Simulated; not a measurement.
# BaTiO3 (Pm-3m): the volume at zero pressure

Where does the pressure of BaTiO3 (Pm-3m) vanish?

Program: an electronic-structure code. Level of theory: DFT r²SCAN, scalar-relativistic, plane waves, PAW. These are calculated values, not measurements.

**What is known from experiment.**

Bulk $\mathrm{BaTiO_3}$ is a cubic perovskite ($Pm\bar{3}m$) above its Curie point and tetragonal just below it. In single crystals made by solid-state growth, the permittivity at 500 kHz peaks near $136\,^{\circ}\mathrm{C}$ on cooling, while the longitudinal acoustic mode seen by Brillouin scattering jumps near $132\,^{\circ}\mathrm{C}$ [3]. The dielectric constant of a sintered ceramic also places the transition at $132\,^{\circ}\mathrm{C}$ [4]. Calorimetry on a commercial reagent gives 398 K [2], but its 25 K steps fix the transition less closely. Above the transition, the Brillouin shifts for phonons along $\langle 100\rangle$, in backscattering at 532 nm, are about 53 GHz (longitudinal) and 41 GHz (transverse) [3]. A static calculation on the ideal cubic cell finds unstable polar modes, which anharmonic motion stabilises in the hot crystal.

At room temperature the bulk is tetragonal, but fine powders can look cubic. Diffuse reflectance of nanocrystalline powders described as cubic, read from the first derivative of the spectrum, gives optical gaps of 3.20 eV for a sol-gel product calcined at $700\,^{\circ}\mathrm{C}$, with minor $\mathrm{Ba_2TiO_4}$, and 3.28 eV for a commercial nanocrystalline reference [1]. Kubelka-Munk analysis of the same samples gives gaps 0.1 to 0.2 eV lower [1], so the choice of reading matters about as much as the difference between the powders. Local off-centring of titanium, which can persist in powders that look cubic on average, tends to widen the gap relative to the ideal cubic cell.

Sources

[1] "Influence of Rapid Heat Treatment on the Photocatalytic Activity and Stability of Barium Titanates Against a Broad Range of Pollutants" (2024, doi:10.3390/molecules29225350)
[2] "Heat Capacity and Thermodynamic Functions of Titanium-Manganites of Lanthanum, Lithium and Sodium of LaLi2TiMnO6 and LaNa2TiMnO6" (2023, doi:10.3390/molecules28135194)
[3] "Precursor Phenomena of Barium Titanate Single Crystals Grown Using a Solid-State Single Crystal Growth Method Studied with Inelastic Brillouin Light Scattering and Birefringence Measurements" (2018, doi:10.3390/molecules23123171)
[4] "BaTiO3 Functional Perovskite as Photocathode in Microbial Fuel Cells for Energy Production and Wastewater Treatment" (2023, doi:10.3390/molecules28041894)

This is context; the session makes no direct comparison.

**1. The structure to begin with**

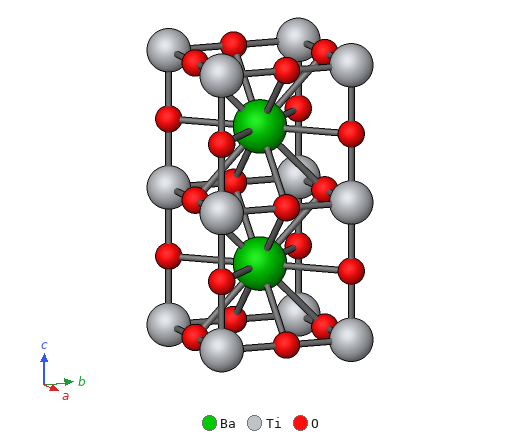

The starting structure, seen slightly off an axis (barium green, titanium light grey, oxygen red). 1×1×2 cells are drawn. Atoms on the faces are drawn again on the opposite ones.

Coordinates:

```
Ba Ti O
1.0
     4.00600    0.00000    0.00000
     0.00000    4.00600    0.00000
     0.00000    0.00000    4.00600
Ba Ti O
1 1 3
Cartesian
  2.0030 2.0030 2.0030
  0.0000 0.0000 0.0000
  2.0030 0.0000 0.0000
  0.0000 2.0030 0.0000
  0.0000 0.0000 2.0030
```

Starting moments: Ti 1.00 μB.

**2. First run, at the start cell**

File input.yaml:

```yaml
crystal:
  lattice:
    - [4.006, 0.0, 0.0]
    - [0.0, 4.006, 0.0]
    - [0.0, 0.0, 4.006]
  atoms:
    - { symbol: Ba, position: [0.5, 0.5, 0.5] }
    - { symbol: Ti, position: [0.0, 0.0, 0.0], spin: 1.0 }
    - { symbol: O, position: [0.5, 0.0, 0.0] }
    - { symbol: O, position: [0.0, 0.5, 0.0] }
    - { symbol: O, position: [0.0, 0.0, 0.5] }
basis:
  ecutwfc: 420
  ecutrho_ratio: 4
kpoints:
  mp_grid: { grid: [6, 6, 6] }
hamiltonian:
  xc: pbe
scf:
  occupations: { method: gaussian, width: 0.05 }
output:
  forces: true
  stress: true
  eigenvalues: true
  populations: true
magnetization:
  spin_polarized: true
```

Started as:

```
$ dft run input.yaml --threads 4 --pin off --max-ram 10240MiB --backend cpu --events-out ev --progress --plain --runs-dir out
```

Log, cut to the lines that bear on the results:

```text
Warning: RAYON_NUM_THREADS=4 ignored (pool sized by the plan → 4); use --threads N
[...]
Pseudopotentials: kind: paw
Pseudopotential: Ba, paw, valence charge 10, recommended cutoff 420 eV (normal), Ba.paw
Pseudopotential: Ti, paw, valence charge 12, recommended cutoff 420 eV (normal), Ti.paw
Pseudopotential: O, paw, valence charge 6, recommended cutoff 420 eV (normal), O.paw
Functional definition: PBE
[...]
Crystal: 5 atoms, lattice volume = 64.288 Å³
Basis set: ecut = 420 eV, 1237 PW (Γ), exchange–correlation on 54×54×54 points (8 copies of the dense FFT grid, shifted against one another)
Bands: 26, of which v1, the nominal top of the filled ones, is band 20 counted from 1 (19 counted from 0)
Symmetry: 48 space group operations
Space group: Pm-3m (ITA 221), of the structure as read, at distance tolerance 4.0e-5 Å
Magnetic group: BNS 221.92 (UNI 1594), of the structure as read, at distance tolerance 4.0e-5 Å
k-points: 20 of 216
[...]
Starting moments: Σ|m| = 1 μB on 1 of 5 sites
[...]
SCF iter   1: F=—  HF=-10160.532491 eV  |F-HF|=—  |Δ(HF+E_count)|=         —  Δρ=4.56e-2 (↑4.56e-2 ↓2.61e-2)  dr2=1.95e0  dr2_m=4.36e-1  M=0.000 μB ∫|m|=0.110 μB  β_m=0.30  ethr=3.10e-3  ⟨swp⟩=7.5  Hψ=5532  notcnv=0
[...]
spin=Collinear: Resta preconditioning applied to the charge; magnetization (m = ρ↑ − ρ↓) channel mixes plain (no charge-response kernel on spin).
[...]
SCF iter  10: F=-10159.562850 eV  HF=-10159.562850 eV  |F-HF|=2.35e-10  |Δ(HF+E_count)|=   1.35e-8  Δρ=5.19e-7 (↑5.19e-7 ↓5.03e-7)  dr2=7.60e-10  dr2_m=1.81e-12  M=0.000 μB ∫|m|=0.000 μB  ethr=4.91e-11  ⟨swp⟩=9.1  Hψ=5201  notcnv=0
[...]
WARN: the starting moments were not kept: the SCF closed with an absolute magnetisation of 8.8e-7 μB, where they sum to 1 μB in size (1 site). That is at most 0.1 of that sum. Measured as dr2_m measures the in/out step, that magnetisation stands 1.5e-13 eV from none, at or under the [...]
SCF converged after 10 iterations
Magnetization: 0.0000 μB (20.0000 up, 20.0000 down)
Absolute magnetization: 0.0000 μB (∫|ρ↑−ρ↓|, with the PAW one-centre terms)
Spin contamination: 0.0000 ħ² per cell (⟨S²⟩ above its minimum at these occupations)
Per-site moments (μB) at R_I (Å): [(-2.1805677682451405e-8, 1.1684762782412403), (5.9078557171675496e-8, 0.8262375000000001), (6.271554361753196e-8, 0.8262375000000001), (6.271554337867638e-8, 0.8262375000000001), (6.271554344944904e-8, 0.8262375000000001)]
Free energy (F): -10159.562850 eV
[...]
E sigma→0 (E₀):  -10159.562850 eV
Fermi energy:    11.168619 eV
[...]
--- Forces (eV/Å), atoms counted from 1 ---
  atom   1  Ba     0.00000000    -0.00000000    -0.00000000
  atom   2  Ti    -0.00000000     0.00000000     0.00000000
  atom   3  O      0.00000000    -0.00000000     0.00000000
  atom   4  O      0.00000000    -0.00000000     0.00000000
  atom   5  O      0.00000000     0.00000000    -0.00000000
[...]
--- Stress (GPa, compression-positive) ---
        1.653998       0.000000       0.000000
        0.000000       1.653998       0.000000
        0.000000       0.000000       1.653998
  P = ⅓ Tr σ = 1.6540 GPa (16.540 kbar)
--- Band table (eV; the first three rows and the last of 40) ---
[... band rows left out ...]
[...]
--- Löwdin populations: 5 sites ---
  site symbol       q [e]    m [muB]
     0     Ba      8.2274    -0.0000
     1     Ti     10.7796     0.0000
     2      O      6.8787     0.0000
     3      O      6.8787     0.0000
     4      O      6.8787     0.0000
  spilling = 0.008920 (of n_electrons = 40.000000)
```

Wall time 3.5 s (4 threads of Intel Xeon at 2.70GHz, shared host); peak memory 0.45 GiB.

Read off: volume 12.858 Å³/atom, pressure 1.65 GPa, mesh gap 1.80 eV, no moment left.

**3. A new volume, run 2**

input.yaml: that of step 2 with these lines changed.

```diff
@@ -2,8 +2,8 @@
   lattice:
-    - [4.006, 0.0, 0.0]
-    - [0.0, 4.006, 0.0]
-    - [0.0, 0.0, 4.006]
+    - [4.0206704654, 0.0, 0.0]
+    - [0.0, 4.0206704654, 0.0]
+    - [0.0, 0.0, 4.0206704654]
   atoms:
     - { symbol: Ba, position: [0.5, 0.5, 0.5] }
-    - { symbol: Ti, position: [0.0, 0.0, 0.0], spin: 1.0 }
+    - { symbol: Ti, position: [0.0, 0.0, 0.0], spin: 0.05 }
     - { symbol: O, position: [0.5, 0.0, 0.0] }
```

Started as:

```
$ dft run input.yaml --threads 4 --pin off --max-ram 10240MiB --backend cpu --events-out ev --progress --plain --runs-dir out
```

Log, cut to the lines that bear on the results:

```text
Warning: RAYON_NUM_THREADS=4 ignored (pool sized by the plan → 4); use --threads N
[...]
[... 5 set-up lines as earlier in the session ...]
[...]
Crystal: 5 atoms, lattice volume = 64.997 Å³
Basis set: ecut = 420 eV, 1309 PW (Γ), exchange–correlation on 54×54×54 points (8 copies of the dense FFT grid, shifted against one another)
Bands: 26, of which v1, the nominal top of the filled ones, is band 20 counted from 1 (19 counted from 0)
[... 2 set-up lines as earlier in the session ...]
Magnetic group: BNS 221.92 (UNI 1594), of the structure as read, at distance tolerance 4.0e-5 Å
k-points: 20 of 216
[...]
Starting moments: Σ|m| = 0.05 μB on 1 of 5 sites
[...]
WARN: the starting moments were not kept: the SCF closed with an absolute magnetisation of 1.1e-7 μB, where they sum to 0.05 μB in size (1 site). That is at most 0.1 of that sum. Measured as dr2_m measures the in/out step, that magnetisation stands 2.8e-15 eV from none, at or under the [...]
Free energy (F): -10159.566005 eV
[...]
E sigma→0 (E₀):  -10159.566005 eV
Fermi energy:    11.003299 eV
[...]
--- Forces (eV/Å), atoms counted from 1 ---
  atom   1  Ba     0.00000000     0.00000000     0.00000000
  atom   2  Ti    -0.00000000     0.00000000     0.00000000
  atom   3  O      0.00000000    -0.00000000     0.00000000
  atom   4  O      0.00000000     0.00000000    -0.00000000
  atom   5  O      0.00000000     0.00000000     0.00000000
[...]
--- Stress (GPa, compression-positive) ---
       -0.170016       0.000000      -0.000000
        0.000000      -0.170016      -0.000000
       -0.000000       0.000000      -0.170016
  P = ⅓ Tr σ = -0.1700 GPa (-1.700 kbar)
--- Band table (eV; the first three rows and the last of 40) ---
[... band rows left out ...]
[...]
--- Löwdin populations: 5 sites ---
  site symbol       q [e]    m [muB]
     0     Ba      8.2292    -0.0000
     1     Ti     10.7752     0.0000
     2      O      6.8798     0.0000
     3      O      6.8798     0.0000
     4      O      6.8798     0.0000
  spilling = 0.008905 (of n_electrons = 40.000000)
```

Run time: 3.4 s. Hardware: 4 threads of Intel Xeon at 2.70GHz, shared host; peak memory 0.45 GiB.

This gives: volume 12.999 Å³/atom, pressure -0.17 GPa, mesh gap 1.78 eV, no moment left.

**4. Another level, run 3**

input.yaml: that of step 3 with these lines changed.

```diff
@@ -7,3 +7,3 @@
     - { symbol: Ba, position: [0.5, 0.5, 0.5] }
-    - { symbol: Ti, position: [0.0, 0.0, 0.0], spin: 0.05 }
+    - { symbol: Ti, position: [0.0, 0.0, 0.0], spin: 1.0 }
     - { symbol: O, position: [0.5, 0.0, 0.0] }
@@ -12,3 +12,3 @@
 basis:
-  ecutwfc: 420
+  ecutwfc: 500
   ecutrho_ratio: 4
@@ -17,3 +17,3 @@
 hamiltonian:
-  xc: pbe
+  xc: r2scan
 scf:
```

Started as:

```
$ dft run input.yaml --threads 4 --pin off --max-ram 10240MiB --backend cpu --events-out ev --progress --plain --runs-dir out
```

Log, cut to the lines that bear on the results:

```text
Warning: RAYON_NUM_THREADS=4 ignored (pool sized by the plan → 4); use --threads N
[...]
[... 1 set-up line as earlier in the session ...]
Pseudopotential: Ba, paw, valence charge 10, recommended cutoff 500 eV (meta_gga), Ba.paw
Pseudopotential: Ti, paw, valence charge 12, recommended cutoff 500 eV (meta_gga), Ti.paw
Pseudopotential: O, paw, valence charge 6, recommended cutoff 500 eV (meta_gga), O.paw
Functional definition: r2SCAN
[...]
Crystal: 5 atoms, lattice volume = 64.997 Å³
Basis set: ecut = 500 eV, 1647 PW (Γ), exchange–correlation on 120×120×120 points (64 copies of the dense FFT grid, shifted against one another)
Bands: 26, of which v1, the nominal top of the filled ones, is band 20 counted from 1 (19 counted from 0)
[... 2 set-up lines as earlier in the session ...]
Magnetic group: BNS 221.92 (UNI 1594), of the structure as read, at distance tolerance 4.0e-5 Å
k-points: 20 of 216
[...]
Starting moments: Σ|m| = 1 μB on 1 of 5 sites
[...]
WARN: the starting moments were not kept: the SCF closed with an absolute magnetisation of 2.1e-6 μB, where they sum to 1 μB in size (1 site). That is at most 0.1 of that sum. Measured as dr2_m measures the in/out step, that magnetisation stands 1.0e-12 eV from none, at or under the [...]
Free energy (F): -10183.779264 eV
[...]
E sigma→0 (E₀):  -10183.779264 eV
Fermi energy:    10.863292 eV
[...]
--- Forces (eV/Å), atoms counted from 1 ---
  atom   1  Ba     0.00000000     0.00000000     0.00000000
  atom   2  Ti    -0.00000000    -0.00000000    -0.00000000
  atom   3  O      0.00000000    -0.00000000    -0.00000000
  atom   4  O      0.00000000     0.00000000     0.00000000
  atom   5  O      0.00000000     0.00000000     0.00000000
[...]
--- Stress (GPa, compression-positive) ---
       -3.447172       0.000000       0.000000
        0.000000      -3.447172       0.000000
        0.000000       0.000000      -3.447172
  P = ⅓ Tr σ = -3.4472 GPa (-34.472 kbar)
--- Band table (eV; the first three rows and the last of 40) ---
[... band rows left out ...]
[...]
--- Löwdin populations: 5 sites ---
  site symbol       q [e]    m [muB]
     0     Ba      8.2190     0.0000
     1     Ti     10.6755     0.0000
     2      O      6.9215    -0.0000
     3      O      6.9215    -0.0000
     4      O      6.9215    -0.0000
  spilling = 0.008523 (of n_electrons = 40.000000)
```

Wall time 8.6 s (4 threads of Intel Xeon at 2.70GHz, shared host); peak memory 0.6 GiB.

In short: volume 12.999 Å³/atom, pressure -3.45 GPa, gap on the mesh 2.12 eV, no moment left.

**5. Next volume, run 4**

input.yaml: that of step 4 with these lines changed.

```diff
@@ -2,8 +2,8 @@
   lattice:
-    - [4.0206704654, 0.0, 0.0]
-    - [0.0, 4.0206704654, 0.0]
-    - [0.0, 0.0, 4.0206704654]
+    - [3.989631595, 0.0, 0.0]
+    - [0.0, 3.989631595, 0.0]
+    - [0.0, 0.0, 3.989631595]
   atoms:
     - { symbol: Ba, position: [0.5, 0.5, 0.5] }
-    - { symbol: Ti, position: [0.0, 0.0, 0.0], spin: 1.0 }
+    - { symbol: Ti, position: [0.0, 0.0, 0.0], spin: 0.05 }
     - { symbol: O, position: [0.5, 0.0, 0.0] }
```

Started as:

```
$ dft run input.yaml --threads 4 --pin off --max-ram 10240MiB --backend cpu --events-out ev --progress --plain --runs-dir out
```

Log, cut to the lines that bear on the results:

```text
Warning: RAYON_NUM_THREADS=4 ignored (pool sized by the plan → 4); use --threads N
[...]
[... 5 set-up lines as earlier in the session ...]
[...]
Crystal: 5 atoms, lattice volume = 63.504 Å³
Basis set: ecut = 500 eV, 1575 PW (Γ), exchange–correlation on 120×120×120 points (64 copies of the dense FFT grid, shifted against one another)
Bands: 26, of which v1, the nominal top of the filled ones, is band 20 counted from 1 (19 counted from 0)
[... 2 set-up lines as earlier in the session ...]
Magnetic group: BNS 221.92 (UNI 1594), of the structure as read, at distance tolerance 4.0e-5 Å
k-points: 20 of 216
[...]
Starting moments: Σ|m| = 0.05 μB on 1 of 5 sites
[...]
WARN: the starting moments were not kept: the SCF closed with an absolute magnetisation of 8.2e-6 μB, where they sum to 0.05 μB in size (1 site). That is at most 0.1 of that sum. Measured as dr2_m measures the in/out step, that magnetisation stands 1.6e-11 eV from none, at or under the [...]
Free energy (F): -10183.792900 eV
[...]
E sigma→0 (E₀):  -10183.792900 eV
Fermi energy:    11.219276 eV
[...]
--- Forces (eV/Å), atoms counted from 1 ---
  atom   1  Ba     0.00000000    -0.00000000     0.00000000
  atom   2  Ti    -0.00000000     0.00000000     0.00000000
  atom   3  O      0.00000000    -0.00000000     0.00000000
  atom   4  O      0.00000000    -0.00000000     0.00000000
  atom   5  O      0.00000000    -0.00000000    -0.00000000
[...]
--- Stress (GPa, compression-positive) ---
        0.604370      -0.000000       0.000000
        0.000000       0.604370       0.000000
        0.000000       0.000000       0.604370
  P = ⅓ Tr σ = 0.6044 GPa (6.044 kbar)
--- Band table (eV; the first three rows and the last of 40) ---
[... band rows left out ...]
[...]
--- Löwdin populations: 5 sites ---
  site symbol       q [e]    m [muB]
     0     Ba      8.2155     0.0000
     1     Ti     10.6854     0.0000
     2      O      6.9191    -0.0000
     3      O      6.9191    -0.0000
     4      O      6.9191    -0.0000
  spilling = 0.008551 (of n_electrons = 40.000000)
```

Wall time 6.4 s (4 threads of Intel Xeon at 2.70GHz, shared host); peak memory 0.59 GiB.

This gives: volume 12.701 Å³/atom, pressure 0.60 GPa, mesh gap 2.18 eV, no moment left.

(Part 1 of 2 ends here.)
